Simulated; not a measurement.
# Formation energy and levels of the substitutional impurity Ge_Al in Al2O3 (R-3c), part 2 of 2

Wanted: the transition levels of a substitutional impurity in Al2O3 (R-3c), from a cell of 80 host atoms with 1 Al taken out and 1 Ge put in.

Place-levels on PBEsol runs: charge-transition levels and formation energies with image-charge correction and potential alignment at the atomic sites; PAW set soft_1.

So far: The structure; Charge states; Levels against the band edges, PBEsol.

### Step 3. Levels against the band edges, PBEsol (continued)

Levels between the charges placed, in eV above the valence top:

```
        gap (eV)  (+1/0)  (0/−1)
PBEsol      6.04    4.46    4.09
```

Corrections by state:

```
charge  moment (μB)  image terms and alignment (eV)  band filling (eV)                                ε used  over the lowest of its charge, as the program ranks them, band filling apart (eV)
    +1          0.0                           0.368                  -  principal values (9.66, 9.66, 11.75)                                                                              0.000
     0          1.0                           0.000                  -                                     -                                                                              0.000
    −1          0.0                           0.096                  -  principal values (9.66, 9.66, 11.75)                                                                              0.000
```

The charged structures listed were also run neutral, and place-levels reads from each pair, by the potential or the spins, how wide the charge is by which they differ; that can be the carrier of either run.

```
charge  rms radius (Å)  spread where it is widest against the cell (Å)  wide from (Å)  reading
    +1             2.4                                            1.41           1.36     wide
    −1             2.1                                            1.20           1.36   narrow
```

The neutral runs of these pairs need not share the spin of the lowest neutral state, and very wide values only mean spread over the cell.

From the program's caveats on the states, each cut to its opening words:

- charge +1: it parts from the run at its places by a charge that spreads by about 1.4 Å along one vector (1.4 Å or more is wide), by its potential at epsilon [3.29, 3.29, [...]
- charge −1: its alignment with the host at atomic sites is doubtful: the mean over the far sites moves by -0.0723 eV from their farther parts to their nearer, more than [...]
- charge −1: its displacements don't fall off away from the defect: farther atoms stand 0.014 Å off the host's places

The host's formation energy from the elements is -3.093 eV per atom; it sets how far the chemical potentials can move.

Limit set by the element alone; other compounds of these elements are not counted. Chemical potentials from the elements' reference states: Al 0.00 eV, O -5.15 eV, Ge 0.00 eV. Formation energies (Al-rich), with the Fermi level at the valence top and at the conduction bottom (gap 6.04 eV):

```
charge  at valence top (eV)  at conduction bottom (eV)  correction included (eV)
    +1                 1.72                       7.76                      0.37
     0                 6.18                       6.18                      0.00
    −1                10.27                       4.23                      0.10
```

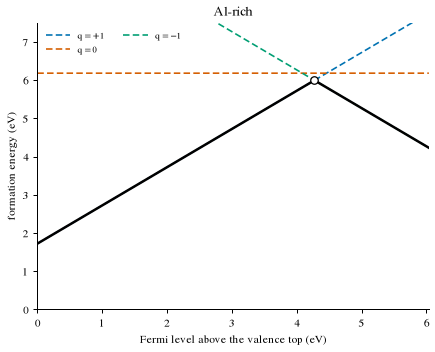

Formation energy against Fermi level; the thick line follows the lowest charge state and circles mark the transition levels.

Limit set by the element alone; other compounds of these elements are not counted. Chemical potentials from the elements' reference states: O 0.00 eV, Al -7.73 eV, Ge 0.00 eV. Formation energy by charge state (O-rich; gap 6.04 eV):

```
charge  at valence top (eV)  at conduction bottom (eV)  correction included (eV)
    +1                -6.01                       0.03                      0.37
     0                -1.55                      -1.55                      0.00
    −1                 2.54                      -3.50                      0.10
```

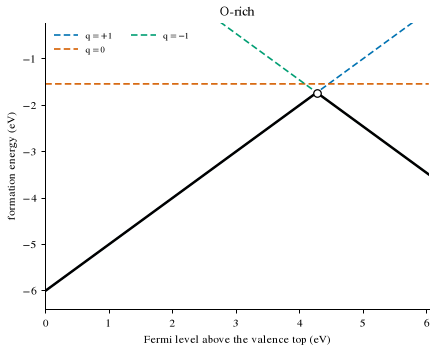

Formation energy against Fermi level; the thick line follows the lowest charge state and circles mark the transition levels.

Charge transition levels, in eV, zero at the valence-band top of the host:

```
       conduction bottom  valence top
Ge_Al               6.04         0.00
```

```
         level  energy (eV)
Ge_Al  (+1/−1)         4.27
```

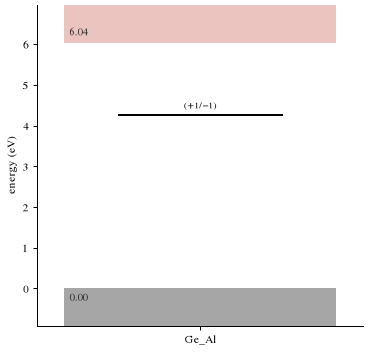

Charge transition levels. Shaded: valence and conduction bands.

### Step 4. Effect of the sampling

The relaxations' own energies give the levels at their sampling, for comparison.

Contents of levels.relax_mesh.yaml:

```yaml
host:
  run: host.relax.run
states: [qm1.relax.run, q0_M1.relax.run, qp1.relax.run]
chemical_potentials:
  Al:
    energy: -524.554572
    dataset: <sha256 of the dataset>
  Ge:
    energy: -4253.503085
    dataset: "<sha256 of the dataset>"
```

On the command line:

```
$ dft place-levels levels.relax_mesh.yaml -- --threads 4 --pin off --max-ram 7536MiB
```

The program printed:

```text
[...]
formation energy of charge +1: +1.738 eV with the Fermi level at the valence edge
formation energy of charge 0: +6.141 eV with the Fermi level at the valence edge
formation energy of charge -1: +10.163 eV with the Fermi level at the valence edge
  edges by pbesol, gap 6.036 eV; the host is sampled to repeats of 9.55 Å
[... the lines on each state left out ...]
```

Run time: 0.12 s. Hardware: 4 threads of Arm Neoverse V1, shared host.

Levels between neighbouring charges, in eV above the valence top:

```
                        gap (eV)  (+1/0)  (0/−1)
one point at (¼, ¼, ¼)      6.04    4.40    4.02
  a 2×2×2 shifted mesh      6.04    4.46    4.09
```

Going from one point at (¼, ¼, ¼) to a 2×2×2 shifted mesh moves the levels that carry no band-filling term by up to 0.06 eV and formation energies against the elements by up to 0.11 eV.

### Step 5. Outcome

```yaml
gap_of_the_host: 6.04 eV (PBEsol)
level_plus_1_over_0: 4.46 eV above the valence top, not a change between lowest states
level_0_minus_1: 4.09 eV above the valence top, not a change between lowest states
level_plus_1_minus_1: 4.27 eV above the valence top
lowest_of_the_charges_placed_just_above_the_valence_top_0p02_ev: +1
lowest_of_the_charges_placed_just_below_the_conduction_bottom_0p02_ev: −1
lowest_formation_energy_at_mid_gap_of_the_charges_run_al_rich: 4.74 eV
lowest_formation_energy_at_mid_gap_of_the_charges_run_o_rich: -2.99 eV
```

Of the charges placed (−1, 0 and +1), the lowest changes at 4.27 eV (+1/−1) above the valence top, in a gap of 6.04 eV. (+1/−1) passes over charge 0, which lies 0.19 eV above the two there; a lower structure or spin state of it, if missed, would change that. Charges above +1 and below −1 were not placed, so these runs say nothing of levels that involve them. States placed: +1 at 0 μB; 0 at 1 μB; −1 at 0 μB. Other spin states or structures, where not listed, weren't placed. Ge is taken at its element; compounds, which aren't counted here, bound the chemical potentials and would shift these formation energies. The lowest formation energy (O-rich) is negative across the gap, so the defect would form by itself: these chemical potentials lie beyond what competing compounds allow, or the host is unstable against it. Going from one point at (¼, ¼, ¼) to a 2×2×2 shifted mesh moves the levels that carry no band-filling term by up to 0.06 eV and formation energies against the elements by up to 0.11 eV. The program doubts the alignment of potentials for at least one state, a sign that the cell is small. Keep in mind: PBEsol makes the gap too small and tends to spread out bound carriers; where a gas molecule sets a chemical potential or the host's formation energy, its binding is uncorrected.

Comparison with the measured values:

```
                                                                                                 quantity  measured           PBEsol
band gap (least gap of the host; the measured gap is an optical one, which needn't be the least gap) (eV)       8.7  6.04 (-2.66 eV)
```

Measured values from pmc:5906618 (2018).

How well it matches: The band gap is off by -2.66 eV: a clear miss. Local and semilocal functionals usually give gaps below the measured ones. An optical gap can lie under the band gap by the exciton's binding. Zero-point and thermal motion shift the measured gap.

[Logs are printed without paths, hosts, clocks, repeated set-up lines and the standing remarks that a program may print on its own settings, such as how far it seeks lower states.]

[Hosts, paths, dates, database ids (printed as entryN), source tags and the programs' standing remarks are cut or masked in the printed files.]

[Where a table of states has a column of steps, it counts the stored structures, which are thinned; the runs took as many ionic steps or more.]

[A defect's name tells the site on which it was built; relaxed atoms can leave that site.]

[For some hosts the program warned that the k-mesh of the response run may be too coarse for force constants and the static dielectric constant; such warnings are not shown here.]
